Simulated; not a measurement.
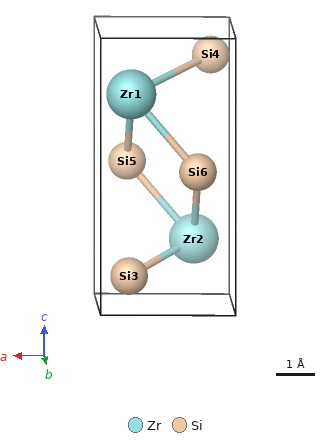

*The starting structure (ball-and-stick view of the cell of the calculation, set on other vectors, seen at an oblique angle; atoms are numbered from 1 in the order of the input). An atom can appear more than once, as a periodic image.*

# Geometry relaxation of ZrSi₂ (part 1 of 2)

ZrSi₂ (P1, 6 atoms in the cell), computed with DFT PBEsol, scalar-relativistic, plane waves, PAW, no spin polarisation.

The structure derives from an entry of the Crystallography Open Database. It belongs to a series of runs on one base structure; here: atom 4 moved 0.75 A; relaxed back. Figures and captions count atoms from 1; the log counts them from 0 in places.

## Log
```
basis.fft_grid_basis auto: the FFT boxes are laid along the combinations [[1, 1, 0], [0, 1, 0], [0, 0, 1]] of the cell's own vectors, 3.674, 7.511 and 3.657 Å long. The dense box has 25×54×25 points. Along the cell's own vectors, as sized, it would have 54×54×25, 2.16 times as many. basis.fft_grid_basis: typed keeps the cell's own vectors: state it where this run's energies or levels are differenced outside the engine with another run's, or held beside a run that keeps those vectors.
Engine: dft, x86_64-unknown-linux-gnu
Pseudopotentials: kind: paw
Pseudopotential: Zr, paw, valence charge 12, recommended cutoff 420 eV (normal), Zr.paw
Pseudopotential: Si, paw, valence charge 4, recommended cutoff 420 eV (normal), Si.paw
Functional definition: PBEsol
  exchange = pbesol_x
  correlation = pbesol_c
Crystal: 6 atoms, lattice volume = 97.853 Å³
Basis set: ecut = 420 eV, 1923 PW (Γ), FFT grids on a1+a2, a2, a3, exchange–correlation on 50×108×50 points (8 copies of the dense FFT grid, shifted against one another)
Bands: 26, of which v1, the nominal top of the filled ones, is band 20 counted from 1 (19 counted from 0)
Symmetry: 1 space group operations
Space group: P1 (ITA 1), of the structure as read, at distance tolerance 4.6e-5 Å
k-points: 504 of 1000 (time reversal used)
Non-local potential: Zr, projectors of the file, l = 0: 3, l = 1: 2, l = 2: 2, l = 3: 2
Non-local potential: Si, projectors of the file, l = 0: 2, l = 1: 2, l = 2: 2
PAW form: soft (Blöchl's): semilocal exchange-correlation on the pseudo side does not see the compensation charge
PAW frozen core: Zr, regenerated for the run's functional, and the local potential with it (the file was generated under x = pbe(κ = 0.804, μ = 0.2195149727645171), c = pbe(β = 0.06672455060314922))
PAW frozen core: Si, regenerated for the run's functional, and the local potential with it (the file was generated under x = pbe(κ = 0.804, μ = 0.2195149727645171), c = pbe(β = 0.06672455060314922))
PAW one-centre angular grid: Zr, 590 points (default); XC on 64 Gauss nodes
PAW one-centre angular grid: Si, 110 points (default); XC on 64 Gauss nodes
Initial density: superposition of atomic densities (neutral atoms: chi_scale 0, normalization atom), corrected by the library's trained network
Initial wavefunctions: pseudopotential atomic-orbital guess
Functional: x = pbesol(κ = 0.804, μ = 0.12345679012345678), c = pbesol(β = 0.046)
SCF iter   1: F=—  HF=-10743.782297 eV  |F-HF|=—  |Δ(HF+E_count)|=         —  Δρ=5.82e-3  dr2=5.33e-2  ethr=1.77e-3  ⟨swp⟩=6.1  Hψ=66716  notcnv=0
preconditioner: auto → Kerker (q_TF=auto, 2.350 Å⁻¹)  [metal: Δε(μ)=0.005 eV  Ē_g=6.541 eV  σ=0.150 eV  W_gap=0.02  n_scr=18 (ndim 8)  ℏωp=18.4 eV  f_vac=0.000  D(μ)=1.77/eV (n_scr^D=10)]
SCF iter   2: F=—  HF=-10743.773813 eV  |F-HF|=—  |Δ(HF+E_count)|=   8.48e-3  Δρ=2.94e-3  dr2=1.10e-2  ethr=1.33e-4  ⟨swp⟩=1.2  Hψ=17361  notcnv=0
SCF iter   3: F=—  HF=-10743.771659 eV  |F-HF|=—  |Δ(HF+E_count)|=   2.15e-3  Δρ=6.59e-4  dr2=4.59e-4  ethr=2.75e-5  ⟨swp⟩=2.1  Hψ=16668  notcnv=0
SCF iter   4: F=—  HF=-10743.771568 eV  |F-HF|=—  |Δ(HF+E_count)|=   9.10e-5  Δρ=1.05e-4  dr2=1.78e-5  ethr=1.15e-6  ⟨swp⟩=2.0  Hψ=17725  notcnv=0
SCF iter   5: F=—  HF=-10743.771561 eV  |F-HF|=—  |Δ(HF+E_count)|=   7.53e-6  Δρ=3.01e-5  dr2=1.60e-6  ethr=4.44e-8  ⟨swp⟩=2.0  Hψ=21636  notcnv=0
SCF iter   6: F=-10743.771561 eV  HF=-10743.771561 eV  |F-HF|=6.86e-8  |Δ(HF+E_count)|=   2.40e-7  Δρ=6.66e-6  dr2=9.79e-8  ethr=2.50e-10  ⟨swp⟩=7.7  Hψ=66889  notcnv=0
SCF 1 converged in 6 iterations: F = -10743.771561 eV  dr2 = 9.79e-8
  greatest PAW one-centre occupation: 0.997 electrons in one spin orbital (limit 2), on the Zr atom at site 0 (counted from 0), in its partial waves of l = 0
relax step   1: F+E_penalty+E_count = -10743.77156055 eV  Δ(F+E_penalty+E_count) = +0.000e0 eV  max|allowed force component| = 1.039e1 eV/Å  Δτ_max = 0.0000 Å  P = +12.783 GPa  Ω = 97.853 Å³  (6 SCF iters, dr2 threshold 1.00e-7 eV, accepted)
Crystal: 6 atoms, lattice volume = 98.849 Å³
Basis set: ecut = 420 eV, 1939 PW (Γ), FFT grids on a1+a2, a2, a3, exchange–correlation on 50×108×50 points (8 copies of the dense FFT grid, shifted against one another)
Initial density: handed on by an earlier stage of this run
Initial wavefunctions: those handed on with the density
iter 1 solved again at ethr=2.21e-3 eV; its pass at ethr=3.10e-3 eV (dr2=8.85e-1 eV) is discarded
SCF iter   1: F=—  HF=-10746.935550 eV  |F-HF|=—  |Δ(HF+E_count)|=         —  Δρ=1.95e-2  dr2=8.76e-1  ethr=2.21e-3  ⟨swp⟩=1.0  Hψ=81198  notcnv=0
preconditioner: auto → Kerker (q_TF=auto, 2.346 Å⁻¹)  [metal: Δε(μ)=0.003 eV  Ē_g=6.639 eV  σ=0.150 eV  W_gap=0.01  n_scr=18 (ndim 8)  ℏωp=18.3 eV  f_vac=0.000  D(μ)=1.54/eV (n_scr^D=2)]
SCF iter   2: F=—  HF=-10746.777426 eV  |F-HF|=—  |Δ(HF+E_count)|=   1.58e-1  Δρ=9.86e-3  dr2=2.03e-1  ethr=2.19e-3  ⟨swp⟩=2.0  Hψ=15583  notcnv=0  defer=2
SCF iter   3: F=—  HF=-10746.723365 eV  |F-HF|=—  |Δ(HF+E_count)|=   5.41e-2  Δρ=1.63e-3  dr2=5.86e-3  ethr=5.08e-4  ⟨swp⟩=2.1  Hψ=17731  notcnv=0  defer=6
SCF iter   4: F=—  HF=-10746.722047 eV  |F-HF|=—  |Δ(HF+E_count)|=   1.32e-3  Δρ=4.52e-4  dr2=3.57e-4  ethr=1.46e-5  ⟨swp⟩=2.1  Hψ=20421  notcnv=0  defer=6
SCF iter   5: F=—  HF=-10746.721973 eV  |F-HF|=—  |Δ(HF+E_count)|=   7.47e-5  Δρ=9.15e-5  dr2=1.33e-5  ethr=8.93e-7  ⟨swp⟩=2.4  Hψ=17330  notcnv=0  defer=6
SCF iter   6: F=—  HF=-10746.721970 eV  |F-HF|=—  |Δ(HF+E_count)|=   2.99e-6  Δρ=2.41e-5  dr2=1.25e-6  ethr=3.32e-8  ⟨swp⟩=2.3  Hψ=19726  notcnv=0  defer=6
SCF iter   7: F=-10746.721970 eV  HF=-10746.721970 eV  |F-HF|=1.83e-8  |Δ(HF+E_count)|=   1.81e-7  Δρ=5.43e-6  dr2=4.27e-8  ethr=1.50e-9  ⟨swp⟩=7.6  Hψ=58860  notcnv=0
SCF 2 converged in 7 iterations: F = -10746.721970 eV  dr2 = 4.27e-8
  greatest PAW one-centre occupation: 0.996 electrons in one spin orbital (limit 2), on the Zr atom at site 0 (counted from 0), in its partial waves of l = 0
relax step   2: F+E_penalty+E_count = -10746.72196955 eV  Δ(F+E_penalty+E_count) = -2.950e0 eV  max|allowed force component| = 3.537e0 eV/Å  Δτ_max = 0.1948 Å  P = +2.731 GPa  Ω = 98.849 Å³  energy of the carried Pulay correction = -2.230e-4 eV  (7 SCF iters, dr2 threshold 6.00e-7 eV, accepted)
Crystal: 6 atoms, lattice volume = 97.784 Å³
Basis set: ecut = 420 eV, 1919 PW (Γ), FFT grids on a1+a2, a2, a3, exchange–correlation on 50×108×50 points (8 copies of the dense FFT grid, shifted against one another)
iter 1 solved again at ethr=3.12e-4 eV; its pass at ethr=3.10e-3 eV (dr2=1.25e-1 eV) is discarded
SCF iter   1: F=—  HF=-10747.525718 eV  |F-HF|=—  |Δ(HF+E_count)|=         —  Δρ=7.71e-3  dr2=1.36e-1  ethr=3.12e-4  ⟨swp⟩=1.0  Hψ=72926  notcnv=0
preconditioner: auto → Kerker (q_TF=auto, 2.351 Å⁻¹)  [metal: Δε(μ)=0.003 eV  Ē_g=6.693 eV  σ=0.150 eV  W_gap=0.01  n_scr=18 (ndim 8)  ℏωp=18.4 eV  f_vac=0.000  D(μ)=1.37/eV (n_scr^D=2)]
SCF iter   2: F=—  HF=-10747.504370 eV  |F-HF|=—  |Δ(HF+E_count)|=   2.13e-2  Δρ=4.48e-3  dr2=4.69e-2  ethr=3.12e-4  ⟨swp⟩=1.0  Hψ=13104  notcnv=0
SCF iter   3: F=—  HF=-10747.492972 eV  |F-HF|=—  |Δ(HF+E_count)|=   1.14e-2  Δρ=5.78e-4  dr2=7.90e-4  ethr=1.17e-4  ⟨swp⟩=2.0  Hψ=17238  notcnv=0
SCF iter   4: F=—  HF=-10747.492838 eV  |F-HF|=—  |Δ(HF+E_count)|=   1.34e-4  Δρ=2.13e-4  dr2=7.01e-5  ethr=1.97e-6  ⟨swp⟩=2.1  Hψ=18549  notcnv=0
SCF iter   5: F=—  HF=-10747.492804 eV  |F-HF|=—  |Δ(HF+E_count)|=   3.41e-5  Δρ=3.85e-5  dr2=2.02e-6  ethr=1.75e-7  ⟨swp⟩=2.5  Hψ=18891  notcnv=0
SCF iter   6: F=-10747.492804 eV  HF=-10747.492804 eV  |F-HF|=6.09e-8  |Δ(HF+E_count)|=   4.69e-7  Δρ=9.95e-6  dr2=1.33e-7  ethr=1.50e-9  ⟨swp⟩=6.5  Hψ=61522  notcnv=0
SCF 3 converged in 6 iterations: F = -10747.492804 eV  dr2 = 1.33e-7
relax step   3: F+E_penalty+E_count = -10747.49280360 eV  Δ(F+E_penalty+E_count) = -7.708e-1 eV  max|allowed force component| = 1.949e0 eV/Å  Δτ_max = 0.1948 Å  P = +1.096 GPa  Ω = 97.784 Å³  energy of the carried Pulay correction = +1.542e-5 eV  (6 SCF iters, dr2 threshold 6.00e-7 eV, accepted)
Crystal: 6 atoms, lattice volume = 97.698 Å³
Basis set: ecut = 420 eV, 1911 PW (Γ), FFT grids on a1+a2, a2, a3, exchange–correlation on 50×108×50 points (8 copies of the dense FFT grid, shifted against one another)
iter 1 solved again at ethr=1.68e-4 eV; its pass at ethr=3.10e-3 eV (dr2=6.71e-2 eV) is discarded
SCF iter   1: F=—  HF=-10747.789876 eV  |F-HF|=—  |Δ(HF+E_count)|=         —  Δρ=6.88e-3  dr2=6.10e-2  ethr=1.68e-4  ⟨swp⟩=1.0  Hψ=75408  notcnv=0
preconditioner: auto → Kerker (q_TF=auto, 2.351 Å⁻¹)  [metal: Δε(μ)=0.006 eV  Ē_g=6.716 eV  σ=0.150 eV  W_gap=0.02  n_scr=18 (ndim 8)  ℏωp=18.4 eV  f_vac=0.000  D(μ)=1.30/eV (n_scr^D=2)]
SCF iter   2: F=—  HF=-10747.778576 eV  |F-HF|=—  |Δ(HF+E_count)|=   1.13e-2  Δρ=4.11e-3  dr2=2.09e-2  ethr=1.52e-4  ⟨swp⟩=1.0  Hψ=13104  notcnv=0
SCF iter   3: F=—  HF=-10747.772723 eV  |F-HF|=—  |Δ(HF+E_count)|=   5.85e-3  Δρ=4.52e-4  dr2=2.10e-4  ethr=5.23e-5  ⟨swp⟩=2.0  Hψ=18054  notcnv=0
SCF iter   4: F=—  HF=-10747.772691 eV  |F-HF|=—  |Δ(HF+E_count)|=   3.25e-5  Δρ=1.38e-4  dr2=1.69e-5  ethr=5.25e-7  ⟨swp⟩=2.3  Hψ=20061  notcnv=0
SCF iter   5: F=—  HF=-10747.772689 eV  |F-HF|=—  |Δ(HF+E_count)|=   2.03e-6  Δρ=2.38e-5  dr2=7.55e-7  ethr=4.22e-8  ⟨swp⟩=2.4  Hψ=21263  notcnv=0
SCF iter   6: F=-10747.772689 eV  HF=-10747.772689 eV  |F-HF|=2.20e-8  |Δ(HF+E_count)|=   1.35e-7  Δρ=4.85e-6  dr2=3.84e-8  ethr=1.50e-9  ⟨swp⟩=6.0  Hψ=56556  notcnv=0
SCF 4 converged in 6 iterations: F = -10747.772689 eV  dr2 = 3.84e-8
relax step   4: F+E_penalty+E_count = -10747.77268856 eV  Δ(F+E_penalty+E_count) = -2.799e-1 eV  max|allowed force component| = 3.618e-1 eV/Å  Δτ_max = 0.2000 Å  P = +0.056 GPa  Ω = 97.698 Å³  energy of the carried Pulay correction = +3.482e-5 eV  (6 SCF iters, dr2 threshold 6.00e-7 eV, accepted)
Crystal: 6 atoms, lattice volume = 97.855 Å³
iter 1 solved again at ethr=2.26e-5 eV; its pass at ethr=3.10e-3 eV (dr2=9.05e-3 eV) is discarded
SCF iter   1: F=—  HF=-10747.816041 eV  |F-HF|=—  |Δ(HF+E_count)|=         —  Δρ=2.51e-3  dr2=9.07e-3  ethr=2.26e-5  ⟨swp⟩=1.1  Hψ=72134  notcnv=0
preconditioner: auto → Kerker (q_TF=auto, 2.350 Å⁻¹)  [metal: Δε(μ)=0.015 eV  Ē_g=6.720 eV  σ=0.150 eV  W_gap=0.06  n_scr=18 (ndim 8)  ℏωp=18.4 eV  f_vac=0.000  D(μ)=1.23/eV (n_scr^D=2)]
SCF iter   2: F=—  HF=-10747.814083 eV  |F-HF|=—  |Δ(HF+E_count)|=   1.96e-3  Δρ=1.50e-3  dr2=3.38e-3  ethr=2.26e-5  ⟨swp⟩=1.0  Hψ=13104  notcnv=0
SCF iter   3: F=—  HF=-10747.812915 eV  |F-HF|=—  |Δ(HF+E_count)|=   1.17e-3  Δρ=1.52e-4  dr2=2.16e-5  ethr=8.44e-6  ⟨swp⟩=2.0  Hψ=18843  notcnv=0
SCF iter   4: F=—  HF=-10747.812902 eV  |F-HF|=—  |Δ(HF+E_count)|=   1.36e-5  Δρ=4.82e-5  dr2=2.99e-6  ethr=5.39e-8  ⟨swp⟩=2.5  Hψ=20956  notcnv=0
SCF iter   5: F=-10747.812901 eV  HF=-10747.812901 eV  |F-HF|=5.22e-8  |Δ(HF+E_count)|=   5.39e-7  Δρ=8.21e-6  dr2=9.48e-8  ethr=1.50e-9  ⟨swp⟩=6.2  Hψ=61924  notcnv=0
SCF 5 converged in 5 iterations: F = -10747.812901 eV  dr2 = 9.48e-8
relax step   5: F+E_penalty+E_count = -10747.81290107 eV  Δ(F+E_penalty+E_count) = -4.021e-2 eV  max|allowed force component| = 3.354e-2 eV/Å  Δτ_max = 0.0489 Å  P = -0.064 GPa  Ω = 97.855 Å³  energy of the carried Pulay correction = -5.122e-7 eV  (5 SCF iters, dr2 threshold 6.00e-7 eV, accepted)
Crystal: 6 atoms, lattice volume = 97.847 Å³
iter 1 solved again at ethr=9.29e-7 eV; its pass at ethr=3.10e-3 eV (dr2=3.72e-4 eV) is discarded
SCF iter   1: F=—  HF=-10747.813311 eV  |F-HF|=—  |Δ(HF+E_count)|=         —  Δρ=3.17e-4  dr2=3.82e-4  ethr=9.29e-7  ⟨swp⟩=2.1  Hψ=67120  notcnv=0
preconditioner: auto → Kerker (q_TF=auto, 2.350 Å⁻¹)  [metal: Δε(μ)=0.014 eV  Ē_g=6.723 eV  σ=0.150 eV  W_gap=0.05  n_scr=18 (ndim 8)  ℏωp=18.4 eV  f_vac=0.000  D(μ)=1.23/eV (n_scr^D=2)]
SCF iter   2: F=—  HF=-10747.813261 eV  |F-HF|=—  |Δ(HF+E_count)|=   5.01e-5  Δρ=1.75e-4  dr2=1.24e-4  ethr=9.29e-7  ⟨swp⟩=1.0  Hψ=13119  notcnv=0
SCF iter   3: F=—  HF=-10747.813224 eV  |F-HF|=—  |Δ(HF+E_count)|=   3.72e-5  Δρ=3.28e-5  dr2=5.09e-6  ethr=3.09e-7  ⟨swp⟩=2.1  Hψ=16057  notcnv=0
SCF iter   4: F=—  HF=-10747.813222 eV  |F-HF|=—  |Δ(HF+E_count)|=   1.21e-6  Δρ=1.12e-5  dr2=1.87e-7  ethr=1.27e-8  ⟨swp⟩=2.0  Hψ=16427  notcnv=0
SCF iter   5: F=-10747.813222 eV  HF=-10747.813222 eV  |F-HF|=4.30e-9  |Δ(HF+E_count)|=   3.31e-8  Δρ=2.37e-6  dr2=7.62e-9  ethr=4.33e-10  ⟨swp⟩=4.8  Hψ=48942  notcnv=0
SCF 6 converged in 5 iterations: F = -10747.813222 eV  dr2 = 7.62e-9
  greatest PAW one-centre occupation: 0.996 electrons in one spin orbital (limit 2), on the Zr atom at site 1 (counted from 0), in its partial waves of l = 0
relax step   6: F+E_penalty+E_count = -10747.81322238 eV  Δ(F+E_penalty+E_count) = -3.213e-4 eV  max|allowed force component| = 1.056e-2 eV/Å  Δτ_max = 0.0025 Å  P = +0.015 GPa  Ω = 97.847 Å³  energy of the carried Pulay correction = +1.267e-6 eV  (5 SCF iters, dr2 threshold 1.73e-7 eV, accepted)
iter 1 solved again at ethr=7.68e-8 eV; its pass at ethr=3.10e-3 eV (dr2=3.07e-5 eV) is discarded
SCF iter   1: F=—  HF=-10747.813249 eV  |F-HF|=—  |Δ(HF+E_count)|=         —  Δρ=6.39e-5  dr2=3.11e-5  ethr=7.68e-8  ⟨swp⟩=1.5  Hψ=56894  notcnv=0
preconditioner: auto → Kerker (q_TF=auto, 2.350 Å⁻¹)  [metal: Δε(μ)=0.013 eV  Ē_g=6.721 eV  σ=0.150 eV  W_gap=0.05  n_scr=18 (ndim 8)  ℏωp=18.4 eV  f_vac=0.000  D(μ)=1.23/eV (n_scr^D=2)]
SCF iter   2: F=—  HF=-10747.813235 eV  |F-HF|=—  |Δ(HF+E_count)|=   1.39e-5  Δρ=3.87e-5  dr2=1.21e-5  ethr=7.68e-8  ⟨swp⟩=1.0  Hψ=13104  notcnv=0
SCF iter   3: F=—  HF=-10747.813233 eV  |F-HF|=—  |Δ(HF+E_count)|=   2.26e-6  Δρ=6.62e-6  dr2=6.11e-8  ethr=3.03e-8  ⟨swp⟩=2.0  Hψ=16444  notcnv=0
SCF iter   4: F=—  HF=-10747.813233 eV  |F-HF|=—  |Δ(HF+E_count)|=   1.94e-7  Δρ=1.63e-6  dr2=4.36e-9  ethr=1.74e-11  ⟨swp⟩=5.9  Hψ=57024  notcnv=0
SCF iter   5: F=-10747.813233 eV  HF=-10747.813233 eV  |F-HF|=1.35e-10  |Δ(HF+E_count)|=   1.09e-9  Δρ=3.34e-7  dr2=2.20e-10  ethr=1.09e-11  ⟨swp⟩=2.1  Hψ=44628  notcnv=0
SCF 7 converged in 5 iterations: F = -10747.813233 eV  dr2 = 2.20e-10
relax step   7: F+E_penalty+E_count = -10747.81323342 eV  Δ(F+E_penalty+E_count) = -1.104e-5 eV  max|allowed force component| = 2.533e-3 eV/Å  Δτ_max = 0.0006 Å  P = +0.004 GPa  Ω = 97.855 Å³  energy of the carried Pulay correction = -4.371e-7 eV  (5 SCF iters, dr2 threshold 6.96e-9 eV, accepted)
Initial wavefunctions: pseudopotential atomic-orbital guess (no wavefunctions were taken with the density)
iter 1 solved again at ethr=1.16e-7 eV; its pass at ethr=3.10e-3 eV (dr2=4.65e-5 eV) is discarded
SCF iter   1: F=—  HF=-10747.813245 eV  |F-HF|=—  |Δ(HF+E_count)|=         —  Δρ=1.14e-6  dr2=9.39e-10  ethr=1.16e-7  ⟨swp⟩=3.1  Hψ=105858  notcnv=0
eigensolver tolerance schedule: the retry pair's looser diagonalisation over-reported the residual by 49519.08 of it (diagonalisation noise at an unbounded share of the residual, at the tolerance the schedule requests for it); recorded, not acted on — ethr = c·dr2/N_el stays at c = 1.0e-1
SCF iter   2: F=—  HF=-10747.813234 eV  |F-HF|=—  |Δ(HF+E_count)|=   1.10e-5  Δρ=5.45e-7  dr2=1.56e-10  ethr=1.00e-12  ⟨swp⟩=4.9  Hψ=73355  notcnv=0
SCF iter   3: F=-10747.813234 eV  HF=-10747.813234 eV  |F-HF|=7.28e-12  |Δ(HF+E_count)|=  1.27e-11  Δρ=3.73e-7  dr2=8.07e-11  ethr=1.00e-12  ⟨swp⟩=2.0  Hψ=34348  notcnv=0
SCF 8 converged in 3 iterations: F = -10747.813234 eV  dr2 = 8.07e-11
relax step   8: F+E_penalty+E_count = -10747.81323401 eV  Δ(F+E_penalty+E_count) = -5.923e-7 eV  max|allowed force component| = 2.537e-3 eV/Å  Δτ_max = 0.0000 Å  P = -0.000 GPa  Ω = 97.855 Å³  stress off target by 9.01e-3 GPa  SCF on the basis re-selected at this cell (its energy is not comparable with the rows above)  (3 SCF iters)
```

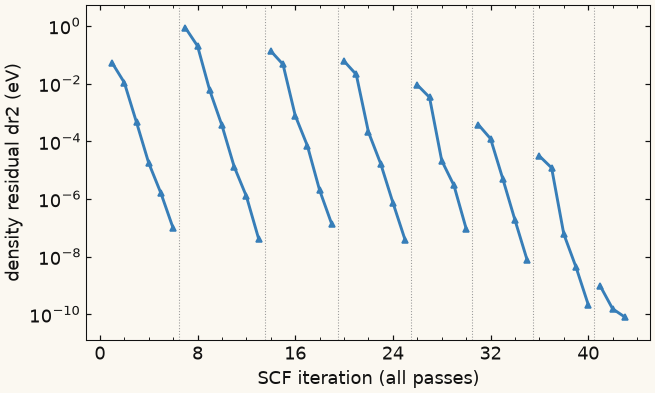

*Convergence of the self-consistent field: density residual dr2 against the SCF iteration. The dotted lines part the SCF passes of the relaxation: geometry steps, rejected trials and re-solves on a re-selected basis.*

The 8 passes take 3 to 7 iterations each, 43 in all.

The PBEsol cell relaxation behind this (6 atoms in its input) took 4.3 min of wall time on 2 threads of Intel Xeon 6975P-C (Granite Rapids), with a peak memory of 1.3 GiB. Launch command: `dft run input.yaml --threads 2 --pin off --max-ram 5120MiB --backend cpu --events-out ev --progress --plain --runs-dir out`. The host was shared with other jobs. The program was a development build.
